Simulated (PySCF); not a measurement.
# C2H4Cl2 (1,1-dichloroethane): r2SCAN/cc-pVDZ

What is the energy change on altering one bond length of C2H4Cl2 (1,1-dichloroethane) at r2SCAN/cc-pVDZ? The job is set up through a Python script.

The calculation is run with PySCF 2.14.0.

1 further run of the same task is left out (set aside as unsound or not needed).

**What was measured.**

NIST CCCBDB quotes, for the gas: dipole moment 2.06 D.

How close the calculation comes is told below.

### 1 The system as given

The species is C2H4Cl2 (8 atoms), meant as a singlet with charge 0. SMILES: `CC(Cl)Cl`. The shape is that of a PBE0-D4/def2-TZVP optimisation.

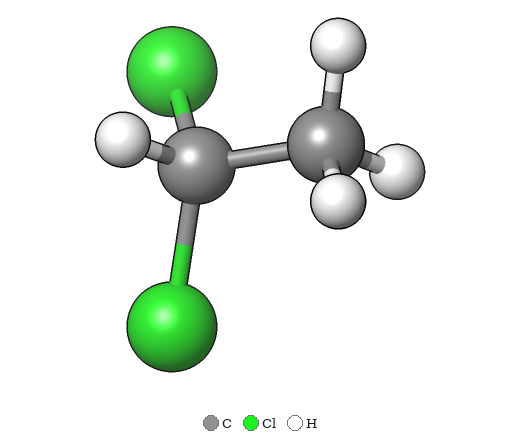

The structure, seen from a chosen angle (carbon grey, chlorine green, hydrogen white).

### 2 A single-point energy at r2SCAN/cc-pVDZ

Contents of calc.py:

```python
from pyscf import gto, dft

mol = gto.M(
    atom='''
C        0.213020       0.798120      -0.002120
C       -0.185930      -0.645420       0.131760
Cl       1.107800      -1.715690      -0.450970
Cl      -1.697540      -0.967710      -0.745710
H        0.389570       1.047800      -1.048450
H       -0.583060       1.435840       0.385990
H        1.127130       0.979860       0.565730
H       -0.370980      -0.932790       1.163760
''',
    spin=0,
    max_memory=1860,
    basis='cc-pvdz',
    verbose=3,
)

myscf = dft.RKS(mol, xc='r2scan')
myscf.conv_tol = 1e-10
myscf.grids.level = 5
myscf.kernel()
if not myscf.converged:
    myscf = myscf.newton().run(myscf.mo_coeff, myscf.mo_occ)

etot = myscf.e_tot
print('E = %.10f Eh' % etot)
```

Run with:

```bash
$ OMP_NUM_THREADS=1 python calc.py
```

What it wrote:

```text
converged SCF energy = -998.923636252031
E = -998.9236362520 Eh
```

It took 30 s on 1 thread of Intel Xeon at 2.70GHz, shared host; peak memory 0.44 GiB.

### 3 The distorted shape, same level

Contents of input.xyz:

```xyz
8

C     -0.061233     0.743594    -0.172487
C     -0.460183    -0.699946    -0.038607
Cl     0.833547    -1.770216    -0.621337
Cl    -1.971793    -1.022236    -0.916077
H      0.115317     0.993274    -1.218817
H     -0.857313     1.381314     0.215623
H      1.127130     0.979860     0.565730
H     -0.645233    -0.987316     0.993393
```

Contents of run.py:

```python
from pyscf import gto, dft

mol = gto.M(
    atom='input.xyz',
    charge=0,
    max_memory=1860,
    basis='cc-pvdz',
    verbose=3,
)

myscf = dft.RKS(mol, xc='r2scan')
myscf.conv_tol = 1e-10
myscf.grids.level = 5
myscf.kernel()
if not myscf.converged:
    myscf = myscf.newton().run(myscf.mo_coeff, myscf.mo_occ)

e_final = myscf.e_tot
print('Final energy', e_final)
```

Run with:

```bash
$ OMP_NUM_THREADS=1 python run.py
```

What it wrote:

```text
converged SCF energy = -998.888075258549
Final energy -998.8880752585494
```

Run time: 32 s. Hardware: 1 thread of Intel Xeon at 2.70GHz, shared host; peak memory 0.44 GiB.

### 4 Outcome

At r2SCAN/cc-pVDZ:

```
                                                         quantity          value
                                        first shape: total energy  -998.92364 Eh
                                       first shape: dipole moment         2.14 D
                                         first shape: HOMO energy       -7.46 eV
                                         first shape: LUMO energy       -0.56 eV
                                       first shape: HOMO–LUMO gap        6.90 eV
                                    distorted shape: total energy  -998.88808 Eh
                                   distorted shape: dipole moment         1.97 D
                                     distorted shape: HOMO energy       -7.47 eV
                                     distorted shape: LUMO energy       -0.63 eV
                                   distorted shape: HOMO–LUMO gap        6.84 eV
energy change with the C1–H7 bond stretched from 1.091 to 1.419 Å       0.968 eV
```

**Reading.** With the C1–H7 bond stretched from 1.091 to 1.419 Å the energy rises by 0.97 eV (93.4 kJ/mol). The first shape isn't relaxed at this level, so the change isn't measured from a minimum. Mulliken charges (first shape) run from -0.19 on C2 to +0.12 on H8. The measured dipole moment is 2.06 D (NIST CCCBDB); the computed value is 0.08 D (4 %) too high.
